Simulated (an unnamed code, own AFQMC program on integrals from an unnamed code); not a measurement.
# Si₅H₁₀ (singlet): AFQMC on the coupled-cluster ladder, def2-SVP

Aim: compute Si₅H₁₀ (singlet) with auxiliary-field quantum Monte Carlo on the same integrals as coupled cluster, and set the energies side by side.

The runs use the unnamed code, Gaussian basis, and an in-house AFQMC program on its integrals; all values are calculated; def2-SVP, frozen cores.

The runs, in order: CCSD(T) on RHF; PBE (unrestricted); CCSD(T) on RHF; r2SCAN (unrestricted); MP2 on RHF; PBE (unrestricted); PBE0 (unrestricted); r2SCAN (unrestricted); B3LYP (unrestricted); PBE0 (unrestricted); B3LYP (unrestricted); wB97M-V (unrestricted); B2PLYP (unrestricted); wB97M-V (unrestricted); B2PLYP (unrestricted); Phaseless AFQMC, CISD trial on RHF; UHF.

33 further runs of the same task are left out: 3 that didn't finish, 30 set aside as unsound or not needed.

## 1. The system

The geometry is a PBE0/def2-SVP stationary point (not a proven minimum).

15 atoms, charge 0, spin multiplicity 1.

Atoms are counted from 1 here; the program's logs count them from 0.

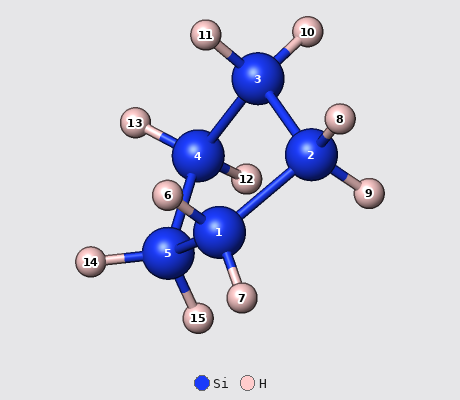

The structure; silicon blue, hydrogen pink; atoms are numbered from 1 in the order of the file.

## 2. CCSD(T) on RHF

File in.yaml:

```yaml
crystal:
  periodic: [false, false, false]
  atoms:
    - {symbol: Si, position_ang: [-1.100518, 1.462927, 0.710756]}
    - {symbol: Si, position_ang: [-0.050859, -0.241245, 1.950927]}
    - {symbol: Si, position_ang: [1.691007, -0.865588, 0.495729]}
    - {symbol: Si, position_ang: [0.612097, -0.978984, -1.599073]}
    - {symbol: Si, position_ang: [-1.137041, 0.616083, -1.494451]}
    - {symbol: H, position_ang: [-0.224136, 2.677816, 0.747666]}
    - {symbol: H, position_ang: [-2.459633, 1.832679, 1.214634]}
    - {symbol: H, position_ang: [0.415256, 0.198283, 3.302530]}
    - {symbol: H, position_ang: [-0.995765, -1.393280, 2.109303]}
    - {symbol: H, position_ang: [2.377808, -2.139783, 0.872901]}
    - {symbol: H, position_ang: [2.700879, 0.241078, 0.466096]}
    - {symbol: H, position_ang: [0.020787, -2.343772, -1.775270]}
    - {symbol: H, position_ang: [1.546939, -0.714574, -2.737145]}
    - {symbol: H, position_ang: [-0.949507, 1.705902, -2.502861]}
    - {symbol: H, position_ang: [-2.447313, -0.057553, -1.761743]}
basis:
  gaussian: {orbitals: def2-SVP}
magnetization: {spin_polarized: false}
correlation: {method: ccsd_t, electrons: outside_noble_gas, hamiltonian_folder: ham}
```

Run with:

```sh
$ dft run in.yaml --threads 1 --pin off --events-out ev --progress --plain --max-ram 15360MiB --backend cuda --devices 0, --max-vram 18GiB
```

The log of the run:

```text
Functional definition: HF
  name "HF"
  cite "Fock, Z. Phys. 61, 126 (1930) doi:10.1007/BF01340294"
  parent pbe
  exchange = exact_x
  correlation = 0
1360 factors; integrals over basis functions are off by at most 9.1e-4 eV
mean field evaluation 1: about -39454.9621 eV, gradient 1.9e1 eV
mean field evaluation 2: about -39454.9633 eV, gradient 1.9e1 eV
mean field evaluation 4: about -39457.1524 eV, gradient 1.7e0 eV
mean field evaluation 8: about -39457.1676 eV, gradient 1.5e-5 eV
mean field evaluation 16: about -39457.1667 eV, gradient 4.7e-2 eV
mean field -39457.16756862 eV, -1450.0241631180 hartree, gradient 1.2e-6 eV, S^2 0.000000; 0 other end points of the search recorded, 0 dependent functions left out
25 core orbitals not correlated: weight in the atoms' cores, before any rotation towards them, 1.000 or more for the frozen orbitals, at most 0.000 for the correlated occupied ones
reference -39457.16756862 eV, -1450.0241631180 hartree; 15, 15 occupied and 100, 100 virtual orbitals, 1360 factors
second order -13.48610658 eV of doubles, -0.00000000 eV of singles
cycle   1  -15.39426022 eV  change    -1.9e0 eV  update   1.1e-1
cycle   2  -16.07891563 eV  change   -6.8e-1 eV  update   3.6e-2
cycle   3  -16.12475601 eV  change   -4.6e-2 eV  update   1.0e-2
cycle   4  -16.11927986 eV  change    5.5e-3 eV  update   3.4e-3
cycle   5  -16.11763730 eV  change    1.6e-3 eV  update   9.2e-4
cycle   6  -16.11737346 eV  change    2.6e-4 eV  update   2.7e-4
cycle   7  -16.11735411 eV  change    1.9e-5 eV  update   7.2e-5
cycle   8  -16.11736986 eV  change   -1.6e-5 eV  update   2.3e-5
perturbative correction -0.53081821 eV, -0.0195072096 hartree
Total energy: -39473.81575670 eV, -1450.6359727452 hartree
```

Run time: 5.5 s. Hardware: 1 × NVIDIA H100 80GB HBM3 with 1 thread of AMD EPYC 7R13 (Zen 3), shared host; peak host memory 0.77 GiB.

From the report: correlation -16.6482 eV; T1 0.013; largest double amplitude 0.03.

This run also writes the integrals to the folder ham.

## 3. PBE (unrestricted)

Edit in.yaml of step 2 so:

```diff
@@ -20,3 +20,4 @@
   gaussian: {orbitals: def2-SVP}
-magnetization: {spin_polarized: false}
-correlation: {method: ccsd_t, electrons: outside_noble_gas, hamiltonian_folder: ham}
+magnetization: {spin_polarized: true, initial_magnetization: 0}
+hamiltonian: {xc: {name: PBE}}
+output: {orbitals: {seedname: orbitals}}
```

Run with:

```sh
$ dft run in.yaml --threads 1 --pin off --events-out ev --progress --plain --max-ram 5120MiB --backend cpu
```

The log of the run:

```text
Functional definition: PBE
  name "PBE"
  cite "Perdew, Burke & Ernzerhof, Phys. Rev. Lett. 77, 3865 (1996) doi:10.1103/PhysRevLett.77.3865"
  parent pbe
  parameter kappa = 0.804
  parameter beta = 0.06672455060314922
  exchange = pbe_x(kappa = kappa, mu = beta*pi^2/3)
  correlation = pbe_c(beta = beta)
1560 factors; their error is unknown
mean field evaluation 1: about -39516.3427 eV, gradient 1.3e1 eV
mean field evaluation 2: about -39517.7046 eV, gradient 5.5e0 eV
mean field evaluation 4: about -39517.9735 eV, gradient 4.7e-1 eV
mean field evaluation 8: about -39517.8109 eV, gradient 1.1e-2 eV
mean field -39517.81086657 eV, -1452.2527632122 hartree, gradient 4.7e-6 eV, S^2 0.000000; 0 other end points of the search recorded, 0 dependent functions left out
reference -39517.81091215 eV, -1452.2527648871 hartree; 40, 40 occupied and 100, 100 virtual orbitals, 1560 factors
Total energy: -39517.81091215 eV, -1452.2527648871 hartree
```

Wall time 6 s (1 thread of AMD EPYC 7R13 (Zen 3), shared host); peak memory 0.72 GiB.

From the report: ⟨S²⟩ of the determinant 0.000 (pure singlet: 0.00).

## 4. CCSD(T) on RHF

Edit in.yaml of step 3 so:

```diff
@@ -19,5 +19,4 @@
 basis:
-  gaussian: {orbitals: def2-SVP}
-magnetization: {spin_polarized: true, initial_magnetization: 0}
-hamiltonian: {xc: {name: PBE}}
-output: {orbitals: {seedname: orbitals}}
+  gaussian: {orbitals: def2-TZVPP}
+magnetization: {spin_polarized: false}
+correlation: {method: ccsd_t, electrons: outside_noble_gas}
```

Run with:

```sh
$ dft run in.yaml --threads 1 --pin off --events-out ev --progress --plain --max-ram 15360MiB --backend cuda --devices 0, --max-vram 18GiB
```

The log of the run (excerpt; [...] marks lines left out):

```text
Functional definition: HF
  name "HF"
  cite "Fock, Z. Phys. 61, 126 (1930) doi:10.1007/BF01340294"
  parent pbe
[...]
1976 factors; integrals over basis functions are off by at most 9.5e-4 eV
[...]
mean field -39471.02205957 eV, -1450.5333062695 hartree, gradient 1.3e-6 eV, S^2 0.000000; 0 other end points of the search recorded, 0 dependent functions left out
25 core orbitals not correlated: weight in the atoms' cores, before any rotation towards them, 1.000 or more for the frozen orbitals, at most 0.000 for the correlated occupied ones
reference -39471.02205957 eV, -1450.5333062695 hartree; 15, 15 occupied and 310, 310 virtual orbitals, 1976 factors
second order -16.84071310 eV of doubles, -0.00000000 eV of singles
cycle   1  -18.70609563 eV  change    -1.9e0 eV  update   1.2e-1
[...]
cycle   9  -19.47661936 eV  change   -1.2e-6 eV  update   1.3e-5
perturbative correction -0.81798420 eV, -0.0300603650 hartree
Total energy: -39491.31666314 eV, -1451.2791191944 hartree
```

Run time: 13 s. Hardware: 1 × NVIDIA H100 80GB HBM3 with 1 thread of AMD EPYC 7R13 (Zen 3), shared host; peak host memory 0.86 GiB.

From the report: correlation -20.2946 eV; T1 0.015; largest double amplitude 0.03.

## 5. r2SCAN (unrestricted)

Edit in.yaml of step 4 so:

```diff
@@ -19,4 +19,4 @@
 basis:
-  gaussian: {orbitals: def2-TZVPP}
-magnetization: {spin_polarized: false}
-correlation: {method: ccsd_t, electrons: outside_noble_gas}
+  gaussian: {orbitals: def2-SVP}
+magnetization: {spin_polarized: true, initial_magnetization: 0}
+hamiltonian: {xc: {name: r2SCAN}}
```

Run with:

```sh
$ dft run in.yaml --threads 1 --pin off --events-out ev --progress --plain --max-ram 5120MiB --backend cpu
```

The log of the run:

```text
Functional definition: r2SCAN
  name "r2SCAN"
  cite "Furness, Kaplan, Ning, Perdew & Sun, J. Phys. Chem. Lett. 11, 8208 (2020) doi:10.1021/acs.jpclett.0c02405"
  cite "Furness, Kaplan, Ning, Perdew & Sun, J. Phys. Chem. Lett. 11, 9248 (2020) doi:10.1021/acs.jpclett.0c03077"
  parent r2scan
  parameter k0 = 0.174
  parameter k1 = 0.065
  parameter a1 = 4.9479
  exchange = r2scan_x(k0 = k0, k1 = k1, a1 = a1)
  correlation = r2scan_c
1560 factors; their error is unknown
mean field evaluation 1: about -39534.4310 eV, gradient 9.9e0 eV
mean field evaluation 2: about -39535.2481 eV, gradient 3.8e0 eV
mean field evaluation 4: about -39535.3610 eV, gradient 4.0e-1 eV
mean field evaluation 8: about -39535.1933 eV, gradient 1.2e-1 eV
mean field -39535.19333615 eV, -1452.8915571872 hartree, gradient 7.6e-5 eV, S^2 0.000000; 0 other end points of the search recorded, 0 dependent functions left out
reference -39535.19335160 eV, -1452.8915577549 hartree; 40, 40 occupied and 100, 100 virtual orbitals, 1560 factors
Total energy: -39535.19335160 eV, -1452.8915577549 hartree
```

Wall time 16 s (1 thread of AMD EPYC 7R13 (Zen 3), shared host); peak memory 0.72 GiB.

From the report: ⟨S²⟩ of the determinant 0.000 (pure singlet: 0.00).

## 6. MP2 on RHF

Edit in.yaml of step 5 so:

```diff
@@ -19,4 +19,4 @@
 basis:
-  gaussian: {orbitals: def2-SVP}
-magnetization: {spin_polarized: true, initial_magnetization: 0}
-hamiltonian: {xc: {name: r2SCAN}}
+  gaussian: {orbitals: "def2-QZVPP.json"}
+magnetization: {spin_polarized: false}
+correlation: {method: mp2, electrons: outside_noble_gas}
```

Run with:

```sh
$ dft run in.yaml --threads 1 --pin off --events-out ev --progress --plain --max-ram 15360MiB --backend cuda --devices 0, --max-vram 18GiB
```

The log of the run:

```text
Functional definition: HF
  name "HF"
  cite "Fock, Z. Phys. 61, 126 (1930) doi:10.1007/BF01340294"
  parent pbe
  exchange = exact_x
  correlation = 0
3782 factors; integrals over basis functions are off by at most 8.5e-4 eV
mean field evaluation 1: about -39469.1876 eV, gradient 2.0e1 eV
mean field evaluation 2: about -39469.3493 eV, gradient 2.0e1 eV
mean field evaluation 4: about -39472.1981 eV, gradient 1.3e0 eV
mean field evaluation 8: about -39472.2058 eV, gradient 7.7e-2 eV
mean field -39472.20585503 eV, -1450.5768099502 hartree, gradient 7.6e-6 eV, S^2 0.000000; 0 other end points of the search recorded, 0 dependent functions left out
25 core orbitals not correlated: weight in the atoms' cores, before any rotation towards them, 1.000 or more for the frozen orbitals, at most 0.000 for the correlated occupied ones
reference -39472.20585503 eV, -1450.5768099502 hartree; 15, 15 occupied and 610, 610 virtual orbitals, 3782 factors
second order -18.08226960 eV of doubles, -0.00000000 eV of singles
Total energy: -39490.28812463 eV, -1451.2413211015 hartree
```

It took 7 s on 1 × NVIDIA H100 80GB HBM3 with 1 thread of AMD EPYC 7R13 (Zen 3), shared host; peak host memory 1.2 GiB.

## 7. PBE (unrestricted)

Edit in.yaml of step 6 so:

```diff
@@ -19,4 +19,5 @@
 basis:
-  gaussian: {orbitals: "def2-QZVPP.json"}
-magnetization: {spin_polarized: false}
-correlation: {method: mp2, electrons: outside_noble_gas}
+  gaussian: {orbitals: def2-TZVP}
+magnetization: {spin_polarized: true, initial_magnetization: 0}
+hamiltonian: {xc: {name: PBE}}
+output: {orbitals: {seedname: orbitals}}
```

Same command.

The log of the run:

```text
Functional definition: PBE
  name "PBE"
  cite "Perdew, Burke & Ernzerhof, Phys. Rev. Lett. 77, 3865 (1996) doi:10.1103/PhysRevLett.77.3865"
  parent pbe
  parameter kappa = 0.804
  parameter beta = 0.06672455060314922
  exchange = pbe_x(kappa = kappa, mu = beta*pi^2/3)
  correlation = pbe_c(beta = beta)
1700 factors; their error is unknown
mean field evaluation 1: about -39529.3173 eV, gradient 1.6e1 eV
mean field evaluation 2: about -39530.8599 eV, gradient 1.0e1 eV
mean field evaluation 4: about -39531.6383 eV, gradient 9.1e-1 eV
mean field evaluation 8: about -39531.6114 eV, gradient 1.7e-2 eV
mean field -39531.61138771 eV, -1452.7599230096 hartree, gradient 4.0e-5 eV, S^2 0.000000; 0 other end points of the search recorded, 0 dependent functions left out
reference -39531.61144804 eV, -1452.7599252267 hartree; 40, 40 occupied and 205, 205 virtual orbitals, 1700 factors
Total energy: -39531.61144804 eV, -1452.7599252267 hartree
```

Wall time 3.9 s (1 × NVIDIA H100 80GB HBM3 with 1 thread of AMD EPYC 7R13 (Zen 3), shared host); peak host memory 0.87 GiB.

From the report: ⟨S²⟩ of the determinant 0.000 (pure singlet: 0.00).

## 8. PBE0 (unrestricted)

Edit in.yaml of step 7 so:

```diff
@@ -19,5 +19,5 @@
 basis:
-  gaussian: {orbitals: def2-TZVP}
+  gaussian: {orbitals: def2-SVP}
 magnetization: {spin_polarized: true, initial_magnetization: 0}
-hamiltonian: {xc: {name: PBE}}
+hamiltonian: {xc: {name: PBE0}}
 output: {orbitals: {seedname: orbitals}}
```

Run with:

```sh
$ dft run in.yaml --threads 1 --pin off --events-out ev --progress --plain --max-ram 5120MiB --backend cpu
```

The log of the run:

```text
Functional definition: PBE0
  name "PBE0"
  cite "Adamo & Barone, J. Chem. Phys. 110, 6158 (1999) doi:10.1063/1.478522"
  cite "Perdew, Burke & Ernzerhof, Phys. Rev. Lett. 77, 3865 (1996) doi:10.1103/PhysRevLett.77.3865"
  parent pbe
  parameter a = 0.25
  parameter kappa = 0.804
  parameter beta = 0.06672455060314922
  exchange = (1 - a)*pbe_x(kappa = kappa, mu = beta*pi^2/3) + a*exact_x
  correlation = pbe_c(beta = beta)
1360 factors; integrals over basis functions are off by at most 9.1e-4 eV
mean field evaluation 1: about -39521.6338 eV, gradient 7.3e0 eV
mean field evaluation 2: about -39522.0431 eV, gradient 2.0e0 eV
mean field evaluation 4: about -39522.0685 eV, gradient 8.9e-1 eV
mean field evaluation 8: about -39522.1092 eV, gradient 3.1e-2 eV
mean field -39522.10921754 eV, -1452.4107246966 hartree, gradient 4.5e-5 eV, S^2 0.000000; 0 other end points of the search recorded, 0 dependent functions left out
reference -39522.10925189 eV, -1452.4107259593 hartree; 40, 40 occupied and 100, 100 virtual orbitals, 1360 factors
Total energy: -39522.10925189 eV, -1452.4107259593 hartree
```

Run time: 11 s. Hardware: 1 thread of AMD EPYC 7R13 (Zen 3), shared host; peak memory 0.72 GiB.

From the report: ⟨S²⟩ of the determinant 0.000 (pure singlet: 0.00).

## 9. r2SCAN (unrestricted)

Edit in.yaml of step 8 so:

```diff
@@ -19,5 +19,4 @@
 basis:
-  gaussian: {orbitals: def2-SVP}
+  gaussian: {orbitals: def2-TZVP}
 magnetization: {spin_polarized: true, initial_magnetization: 0}
-hamiltonian: {xc: {name: PBE0}}
-output: {orbitals: {seedname: orbitals}}
+hamiltonian: {xc: {name: r2SCAN}}
```

Run with:

```sh
$ dft run in.yaml --threads 1 --pin off --events-out ev --progress --plain --max-ram 15360MiB --backend cuda --devices 0, --max-vram 18GiB
```

The log of the run:

```text
Functional definition: r2SCAN
  name "r2SCAN"
  cite "Furness, Kaplan, Ning, Perdew & Sun, J. Phys. Chem. Lett. 11, 8208 (2020) doi:10.1021/acs.jpclett.0c02405"
  cite "Furness, Kaplan, Ning, Perdew & Sun, J. Phys. Chem. Lett. 11, 9248 (2020) doi:10.1021/acs.jpclett.0c03077"
  parent r2scan
  parameter k0 = 0.174
  parameter k1 = 0.065
  parameter a1 = 4.9479
  exchange = r2scan_x(k0 = k0, k1 = k1, a1 = a1)
  correlation = r2scan_c
1700 factors; their error is unknown
mean field evaluation 1: about -39547.3077 eV, gradient 1.4e1 eV
mean field evaluation 2: about -39548.3429 eV, gradient 8.0e0 eV
mean field evaluation 4: about -39548.7513 eV, gradient 7.9e-1 eV
mean field evaluation 8: about -39548.7210 eV, gradient 1.3e-2 eV
mean field -39548.72103074 eV, -1453.3886907939 hartree, gradient 2.2e-5 eV, S^2 0.000000; 0 other end points of the search recorded, 0 dependent functions left out
reference -39548.72105341 eV, -1453.3886916267 hartree; 40, 40 occupied and 205, 205 virtual orbitals, 1700 factors
Total energy: -39548.72105341 eV, -1453.3886916267 hartree
```

Run time: 4.7 s. Hardware: 1 × NVIDIA H100 80GB HBM3 with 1 thread of AMD EPYC 7R13 (Zen 3), shared host; peak host memory 0.95 GiB.

From the report: ⟨S²⟩ of the determinant 0.000 (pure singlet: 0.00).

## 10. B3LYP (unrestricted)

Edit in.yaml of step 9 so:

```diff
@@ -19,4 +19,4 @@
 basis:
-  gaussian: {orbitals: def2-TZVP}
+  gaussian: {orbitals: def2-SVP}
 magnetization: {spin_polarized: true, initial_magnetization: 0}
-hamiltonian: {xc: {name: r2SCAN}}
+hamiltonian: {xc: {name: B3LYP}}
```

Run with:

```sh
$ dft run in.yaml --threads 1 --pin off --events-out ev --progress --plain --max-ram 5120MiB --backend cpu
```

The log of the run (excerpt; [...] marks lines left out):

```text
Functional definition: B3LYP
  name "B3LYP"
  cite "Stephens, Devlin, Chabalowski & Frisch, J. Phys. Chem. 98, 11623 (1994) doi:10.1021/j100096a001"
  cite "Becke, Phys. Rev. A 38, 3098 (1988) doi:10.1103/PhysRevA.38.3098"
  cite "Lee, Yang & Parr, Phys. Rev. B 37, 785 (1988) doi:10.1103/PhysRevB.37.785"
  cite "Vosko, Wilk & Nusair, Can. J. Phys. 58, 1200 (1980) doi:10.1139/p80-159"
[...]
1360 factors; integrals over basis functions are off by at most 9.1e-4 eV
[...]
mean field -39541.44042116 eV, -1453.1211333267 hartree, gradient 6.7e-5 eV, S^2 0.000000; 0 other end points of the search recorded, 0 dependent functions left out
reference -39541.44075928 eV, -1453.1211457523 hartree; 40, 40 occupied and 100, 100 virtual orbitals, 1360 factors
Total energy: -39541.44075928 eV, -1453.1211457523 hartree
```

It took 9.5 s on 1 thread of AMD EPYC 7R13 (Zen 3), shared host; peak memory 0.72 GiB.

From the report: ⟨S²⟩ of the determinant 0.000 (pure singlet: 0.00).

## 11. PBE0 (unrestricted)

Edit in.yaml of step 10 so:

```diff
@@ -19,4 +19,5 @@
 basis:
-  gaussian: {orbitals: def2-SVP}
+  gaussian: {orbitals: def2-TZVP}
 magnetization: {spin_polarized: true, initial_magnetization: 0}
-hamiltonian: {xc: {name: B3LYP}}
+hamiltonian: {xc: {name: PBE0}}
+output: {orbitals: {seedname: orbitals}}
```

Run with:

```sh
$ dft run in.yaml --threads 1 --pin off --events-out ev --progress --plain --max-ram 15360MiB --backend cuda --devices 0, --max-vram 18GiB
```

The log of the run:

```text
Functional definition: PBE0
  name "PBE0"
  cite "Adamo & Barone, J. Chem. Phys. 110, 6158 (1999) doi:10.1063/1.478522"
  cite "Perdew, Burke & Ernzerhof, Phys. Rev. Lett. 77, 3865 (1996) doi:10.1103/PhysRevLett.77.3865"
  parent pbe
  parameter a = 0.25
  parameter kappa = 0.804
  parameter beta = 0.06672455060314922
  exchange = (1 - a)*pbe_x(kappa = kappa, mu = beta*pi^2/3) + a*exact_x
  correlation = pbe_c(beta = beta)
1780 factors; their error is unknown
mean field evaluation 1: about -39534.8470 eV, gradient 1.0e1 eV
mean field evaluation 2: about -39535.4094 eV, gradient 5.5e0 eV
mean field evaluation 4: about -39535.6063 eV, gradient 4.1e-1 eV
mean field evaluation 8: about -39535.7696 eV, gradient 1.4e-1 eV
mean field -39535.76966861 eV, -1452.9127370141 hartree, gradient 2.6e-5 eV, S^2 0.000000; 0 other end points of the search recorded, 0 dependent functions left out
reference -39535.76971449 eV, -1452.9127387002 hartree; 40, 40 occupied and 205, 205 virtual orbitals, 1780 factors
Total energy: -39535.76971449 eV, -1452.9127387002 hartree
```

Wall time 6.5 s (1 × NVIDIA H100 80GB HBM3 with 1 thread of AMD EPYC 7R13 (Zen 3), shared host); peak host memory 0.89 GiB.

From the report: ⟨S²⟩ of the determinant 0.000 (pure singlet: 0.00).

## 12. B3LYP (unrestricted)

Edit in.yaml of step 11 so:

```diff
@@ -21,3 +21,2 @@
 magnetization: {spin_polarized: true, initial_magnetization: 0}
-hamiltonian: {xc: {name: PBE0}}
-output: {orbitals: {seedname: orbitals}}
+hamiltonian: {xc: {name: B3LYP}}
```

Same command.

The log of the run:

```text
Functional definition: B3LYP
  name "B3LYP"
  cite "Stephens, Devlin, Chabalowski & Frisch, J. Phys. Chem. 98, 11623 (1994) doi:10.1021/j100096a001"
  cite "Becke, Phys. Rev. A 38, 3098 (1988) doi:10.1103/PhysRevA.38.3098"
  cite "Lee, Yang & Parr, Phys. Rev. B 37, 785 (1988) doi:10.1103/PhysRevB.37.785"
  cite "Vosko, Wilk & Nusair, Can. J. Phys. 58, 1200 (1980) doi:10.1139/p80-159"
  parameter a0 = 0.2
  parameter ax = 0.72
  parameter ac = 0.81
  exchange = (1 - a0 - ax)*slater_x + ax*b88_x + a0*exact_x
  correlation = (1 - ac)*vwn_rpa_c + ac*lyp_c
1745 factors; their error is unknown
mean field evaluation 1: about -39553.9632 eV, gradient 1.3e1 eV
mean field evaluation 2: about -39554.8933 eV, gradient 6.5e0 eV
mean field evaluation 4: about -39555.1654 eV, gradient 5.7e-1 eV
mean field evaluation 8: about -39555.2910 eV, gradient 6.0e-3 eV
mean field -39555.29095591 eV, -1453.6301310904 hartree, gradient 1.1e-5 eV, S^2 0.000000; 0 other end points of the search recorded, 0 dependent functions left out
reference -39555.29132226 eV, -1453.6301445535 hartree; 40, 40 occupied and 205, 205 virtual orbitals, 1745 factors
Total energy: -39555.29132226 eV, -1453.6301445535 hartree
```

It took 4.4 s on 1 × NVIDIA H100 80GB HBM3 with 1 thread of AMD EPYC 7R13 (Zen 3), shared host; peak host memory 0.89 GiB.

From the report: ⟨S²⟩ of the determinant 0.000 (pure singlet: 0.00).

[end of part 1 of 2]
